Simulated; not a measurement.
# V_Ga in Ga2O3 (R-3c), charge 0, part 2 of 2

How does the lattice of Ga2O3 (R-3c) respond to V_Ga at charge 0, and which states lie at the filling edge? The model is a cell of 80 host atoms with 1 Ga taken out.

Plane-wave PAW DFT, PBEsol; relaxation and single points of a defect supercell.

So far: Set-up; Geometry, PBEsol.

### Step 3. Single point on the relaxed structure

Level of this step: plane-wave PAW DFT, PBEsol; single point of a neutral defect supercell on the structure relaxed with PBEsol; PAW set soft_1.

Defect states can disperse in a cell of this size, so the energy is taken again at a 2×2×2 shifted mesh, on the relaxed structure. This run also reports how far each state near the gap is spread, and the spin density at the nuclei.

The sampling is now a 2×2×2 shifted mesh.

The input, q0_M1.point/input.yaml:

```yaml
crystal:
  checkpoint: "../q0_M1.relax.run"
  host: checkpoint
basis:
  ecutwfc: 420
  xc_grid: 2
hamiltonian:
  xc: pbesol
  pseudopotentials: { kind: paw, paw: { folder: soft_1 }, xc_functional: pbe }
kpoints:
  mp_grid: { grid: [2, 2, 2], shift: [0.5, 0.5, 0.5] }
magnetization:
  spin_polarized: true
  initial_magnetization: 1
  spin_locking: { lock_magnetization: hard }
scf:
  occupations: { method: fermi_dirac, width: 0.01 }
  max_iter: 60
output:
  forces: true
  eigenvalues: true
  charged_corrections:
    epsilon: [4.48, 4.48, 4.34]
    static_epsilon: [13.08, 13.08, 18.82]
    defect_position: [0.572138, 0.572138, 0.572138]
  eigenstates: { localisation: true }
  populations: true
  efg: {}
checkpoint:
  read: "../q0_M1.relax.run"
  write: "../q0_M1.point.run"
  compress: false
  write_wavefunctions: false
  write_every: 100000
```

On the command line:

```
$ dft run input.yaml --threads 8 --pin off --max-ram 15073MiB --backend cpu --events-out ev --progress --plain --runs-dir out
```

Numbers of over 12 decimals in the logs are rounded to 6 here.

What it wrote:

```text
[...]
crystal.checkpoint: the structure is that of <dir>, a `relax` run, at its step 8: its result, under pbesol at a charge of 0 e; 79 atoms read, 0 with a starting moment; crystal.structure_sha256 for this input is
[...]
Crystal: 79 atoms, lattice volume = 776.784 Å³
Basis set: ecut = 420 eV, 15215 PW (Γ), exchange–correlation on 144×144×144 points (8 copies of the dense FFT grid, shifted against one another)
Bands: 425, of which v1, the nominal top of the filled ones, is band 346 counted from 1 (345 counted from 0)
Symmetry: 1 space group operations
[...]
k-points: 4 of 8 (time reversal used)
[...]
Stability of the state it starts from, as read at its close in the collinear treatment: not read negative (Ritz values of 1 − χ₀K, real part plus size of imaginary part, from 0.88 to 1.0, by its mixing steps under no symmetry); [...]
Starting moments: Σ|m| = 1 μB on 79 of 79 sites; this step starts from the density that it was given
[...]
iter 1 solved again at ethr=2.14e-5 eV; its pass at ethr=3.10e-3 eV (dr2=1.48e-1 eV) is discarded
SCF iter   1: F=—  HF=-142981.488045 eV  |F-HF|=—  |Δ(HF+E_count)|=         —  Δρ=3.14e-3 (↑2.15e-3 ↓3.14e-3)  dr2=1.47e-1  dr2_m=2.46e-2  M=1.000 μB ∫|m|=2.820 μB  β_m=0.30  ethr=2.14e-5  ⟨swp⟩=5.2  Hψ=17652  notcnv=0
[...]
spin=Collinear: Kerker preconditioning applied to the charge; magnetization (m = ρ↑ − ρ↓) channel mixes plain (no charge-response kernel on spin).
SCF iter   2: F=—  HF=-142981.490171 eV  |F-HF|=—  |Δ(HF+E_count)|=   2.13e-3  Δρ=4.61e-3 (↑3.67e-3 ↓4.61e-3)  dr2=3.97e-1  dr2_m=5.26e-2  M=1.000 μB ∫|m|=2.833 μB  β_m=0.16  ethr=2.12e-5  ⟨swp⟩=2.0  Hψ=4030  notcnv=0  recentre
[...]
SCF iter  21: F=-142981.481451 eV  HF=-142981.481451 eV  |F-HF|=2.97e-9  |Δ(HF+E_count)|=  2.33e-10  Δρ=4.77e-7 (↑4.77e-7 ↓4.53e-7)  dr2=4.52e-9  dr2_m=7.65e-10  M=1.000 μB ∫|m|=2.806 μB  ethr=2.79e-12  ⟨swp⟩=2.0  Hψ=4960  notcnv=0
SCF 1 converged in 21 iterations: F = -142981.481451 eV  dr2 = 4.52e-9
[...]
SCF converged after 21 iterations
[...]
Magnetization: 1.0000 μB (346.0000 up, 345.0000 down)
Absolute magnetization: 2.8133 μB (∫|ρ↑−ρ↓|, with the PAW one-centre terms)
[...]
Per-site moments (μB) at R_I (Å): [(-5.762918205680139e-5, 0.795261), (0.000144378, 0.795809), (5.0249838484877716e-6, 0.792213), [... 76 left out ...]
Free energy (F): -142981.481451 eV
[...]
Internal energy: -142981.470927 eV  (E = F + TS)
E sigma→0 (E₀):  -142981.476189 eV
Entropy (-TS):   -0.010523 eV (-0.133 meV/atom)
Fermi energy:    8.711855 (↑ 8.748856, ↓ 8.683477) eV
[...]
--- Forces (eV/Å), atoms counted from 1 ---
  atom   1  Ga     0.00510077    -0.00732957    -0.00690098
  atom   2  Ga     0.00503689    -0.02594335    -0.02770509
  [... 8 atoms left out ...]
  atom  11  Ga     0.03521384    -0.03116488    -0.03538326
  [... 9 atoms left out ...]
  atom  21  Ga     0.05690483    -0.01451344     0.01475633
  [... 13 atoms left out ...]
  atom  35  O     -0.01142713     0.01885593    -0.01161323
  [... 3 atoms left out ...]
  atom  39  O      0.03301132    -0.03870906     0.01329012
  [... 1 atom left out ...]
  atom  41  Ga    -0.00979665     0.00950885    -0.05890554
  [... 15 atoms left out ...]
  atom  57  O     -0.02599971     0.06325173     0.00167771
  [... 2 atoms left out ...]
  atom  60  O     -0.01701116    -0.03572440    -0.01827859
  [... 5 atoms left out ...]
  atom  66  O     -0.06043026    -0.04125059    -0.00375934
  [... 1 atom left out ...]
  atom  68  O     -0.01916433    -0.01430419    -0.02291724
  [... 4 atoms left out ...]
  atom  73  Ga     0.00656899     0.02333954    -0.07847453
  [... 6 atoms left out ...]
  max |Σ_I F_I| component: 2.71e-5 eV/Å
--- PAW observables at the nuclei: V_zz in 10²¹ V/m², potentials from the cell's mean, atoms counted from 1 ---
  [... 20 lines on atoms farther from the defect left out ...]
  atom  11  Ga V_zz =    +1.997225   η = 0.8063   by run symmetry: allowed
            electrostatic potential = -4134.311658 V   contact ρ = 191120.016009 e/Å³   contact ρ_s (e/Å³): all electrons +0.051515, valence +0.051191
  [... 18 lines on atoms farther from the defect left out ...]
  atom  21  Ga V_zz =    +1.909962   η = 0.7096   by run symmetry: allowed
[...]
atom  35  O  V_zz =    +8.060241   η = 0.8328   by run symmetry: allowed
[...]
atom  39  O  V_zz =    +3.366169   η = 0.7486   by run symmetry: allowed
[...]
atom  41  Ga V_zz =    +1.677655   η = 0.7644   by run symmetry: allowed
[...]
atom  57  O  V_zz =    -4.977893   η = 0.6636   by run symmetry: allowed
[...]
atom  60  O  V_zz =    -4.130391   η = 0.6068   by run symmetry: allowed
[...]
atom  66  O  V_zz =    -3.968111   η = 0.1669   by run symmetry: allowed
[...]
atom  68  O  V_zz =    -3.276140   η = 0.6514   by run symmetry: allowed
[...]
atom  73  Ga V_zz =    +1.330197   η = 0.3391   by run symmetry: allowed
[...]
--- Band table (eV; the first three rows and the last of 8) ---
[...]
[... further k-points left out ...]
--- Löwdin populations: 79 sites ---
  site symbol       q [e]    m [muB]
     0     Ga     11.9718    -0.0005
     1     Ga     11.9777    -0.0009
  [... 8 atoms left out ...]
    10     Ga     11.9674     0.0012
  [... 9 atoms left out ...]
    20     Ga     11.9650    -0.0159
  [... 13 atoms left out ...]
    34      O      6.4727     0.5094
  [... 3 atoms left out ...]
    38      O      6.5778     0.2169
  [... 1 atom left out ...]
    40     Ga     11.9673    -0.0007
  [... 15 atoms left out ...]
    56      O      6.5248    -0.3460
  [... 2 atoms left out ...]
    59      O      6.5613     0.2652
  [... 5 atoms left out ...]
    65      O      6.5413    -0.2980
  [... 1 atom left out ...]
    67      O      6.5524     0.2812
  [... 4 atoms left out ...]
    72     Ga     11.9721    -0.0129
  [... 6 atoms left out ...]
  spilling = 0.002506 (of n_electrons = 691.000000)
```

Elapsed: 4.5 min, on 8 threads of Arm Neoverse V1, shared host; peak memory 10 GiB.

The column dr2 measures how far the density is from self-consistency, as an energy; F and HF (Harris–Foulkes) agree once it is small.

Under PBEsol at a 2×2×2 shifted mesh the largest force component on this structure is 0.09 eV/Å.

States next to the filling edge at the first k-point, on the run's own zero (eigenstates.tsv). The participation number counts the atoms that a state is spread over, of 79; bands count from 0.

| spin | band | energy (eV) | occupation | participation | largest share on | share |
| --- | --- | --- | --- | --- | --- | --- |
| down | 339 | 8.378 | 1.00 | 42.1 | O66 | 0.05 |
| down | 340 | 8.388 | 1.00 | 40.2 | O38 | 0.05 |
| down | 341 | 8.399 | 1.00 | 29.8 | O66 | 0.09 |
| down | 342 | 8.427 | 1.00 | 37.2 | O76 | 0.06 |
| down | 343 | 8.552 | 1.00 | 17.8 | O39 | 0.16 |
| down | 344 | 8.669 | 0.81 | 8.3 | O60 | 0.28 |
| down | 345 | 8.702 | 0.13 | 7.7 | O68 | 0.29 |
| down | 346 | 8.844 | 0.00 | 4.8 | O35 | 0.42 |
| down | 347 | 11.873 | 0.00 | 78.1 | Ga3 | 0.02 |
| down | 348 | 13.671 | 0.00 | 78.1 | Ga2 | 0.02 |
| down | 349 | 14.759 | 0.00 | 61.6 | Ga44 | 0.04 |
| up | 340 | 8.364 | 1.00 | 36.0 | O75 | 0.07 |
| up | 341 | 8.375 | 1.00 | 34.2 | O39 | 0.08 |
| up | 342 | 8.396 | 1.00 | 29.6 | O57 | 0.07 |
| up | 343 | 8.419 | 1.00 | 34.4 | O66 | 0.08 |
| up | 344 | 8.429 | 1.00 | 32.5 | O76 | 0.07 |
| up | 345 | 8.614 | 1.00 | 8.6 | O57 | 0.24 |
| up | 346 | 8.899 | 0.00 | 4.8 | O66 | 0.31 |
| up | 347 | 11.859 | 0.00 | 78.0 | Ga3 | 0.02 |
| up | 348 | 13.655 | 0.00 | 78.2 | Ga2 | 0.02 |
| up | 349 | 14.749 | 0.00 | 64.6 | Ga24 | 0.03 |
| up | 350 | 14.760 | 0.00 | 64.9 | Ga14 | 0.04 |

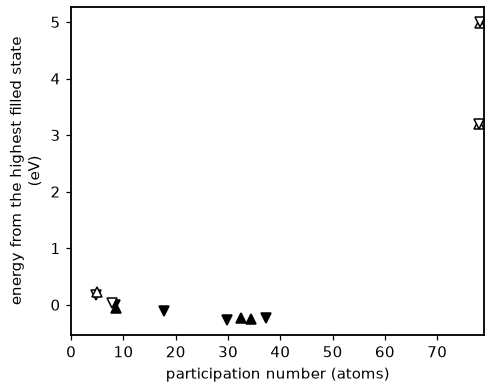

States next to the filling edge at the first k-point: energy against spread. Filled marks are occupied, open marks empty; triangles up and down are the spins.

Valence electrons by atom (Löwdin), nearest atoms first, with the excess over far atoms of the same element, which can also hold differences between inequivalent host sites (the log counts sites from 0):

| atom | distance from the centre (Å) | electrons | excess |
| --- | --- | --- | --- |
| O66 | 2.08 | 6.541 | -0.098 |
| O57 | 2.08 | 6.525 | -0.114 |
| O35 | 2.13 | 6.473 | -0.166 |
| O39 | 2.18 | 6.578 | -0.061 |
| O68 | 2.24 | 6.552 | -0.087 |
| O60 | 2.25 | 6.561 | -0.078 |
| Ga73 | 2.73 | 11.972 | -0.006 |
| Ga11 | 2.83 | 11.967 | -0.011 |

The largest moments in the atoms' spheres: O35 0.42, O57 -0.28, O66 -0.24, O68 0.23, O60 0.22, O39 0.18 μB.

From the caveats of place-levels on the PBEsol run of this state at a 2×2×2 shifted mesh, each cut to its opening words:

- charge 0 (1 μB): its displacements don't fall off away from the defect: farther atoms stand 0.021 Å off the host's places
- charge 0 (1 μB): its moments are held at its close (magnetization.spin_locking), by a field of 0.033 eV a Bohr magneton, and its energy and levels are of the state that this [...]

### Step 4. What came out

```
charge                                                                 : 0
total moment                                                           : 1.00 μB, locked in the input
energy over the lowest state of this charge, uncorrected               : 0.11 eV
energy gained in the first finished relaxation of this state as set up : 2.46 eV, from the randomly displaced start
largest displacement from the ideal sites                              : 0.20 Å
atoms nearest to the centre                                            : O 2.08, O 2.08, O 2.13, O 2.18, O 2.24, O 2.25 Å
states at the filling edge                                             : filled in part
largest moment in an atom's sphere                                     : 0.42 μB on O35
```

In words: With three holes on this vacancy, spin 3/2 (3 μB) is the likely ground state, so this state at a lower moment may be an excited one. place-levels (PBEsol) holds charge 0 at 3 μB (lowest) and 1 μB (0.11 eV over the lowest), and puts (+1/0) at -0.07 eV and (0/−1) at 0.32 eV above the valence top, with a gap of 2.70 eV. At charge 0 the cell relaxes by 2.46 eV from its start (a figure that depends in part on that start) in its first finished relaxation; after the last one (PBEsol) atoms stand up to 0.20 Å from the ideal sites. Another run of this charge, with another spin or start, lies 0.11 eV lower under PBEsol at a 2×2×2 shifted mesh, a margin that sampling or further relaxation can turn. The energy fell by 2.464 eV from the randomly displaced start; against the sites as typed, O35 ends farthest off, by 0.20 Å, once the mean shift is taken out. Under PBEsol at a 2×2×2 shifted mesh, some levels at the filling edge are filled in part, under a smearing of 0.01 eV. Limits: PBEsol makes the gap too small and tends to spread out bound carriers.

[Logs are printed without paths, hosts, clocks, repeated set-up lines and the standing remarks that a program may print on its own settings, such as how far it seeks lower states.]

[Hosts, paths, dates, database ids (printed as entryN), source tags and the programs' standing remarks are cut or masked in the printed files.]

[A defect's name tells the site on which it was built; relaxed atoms can leave that site.]

[For some hosts the program warned that the k-mesh of the response run may be too coarse for force constants and the static dielectric constant; such warnings are not shown here.]
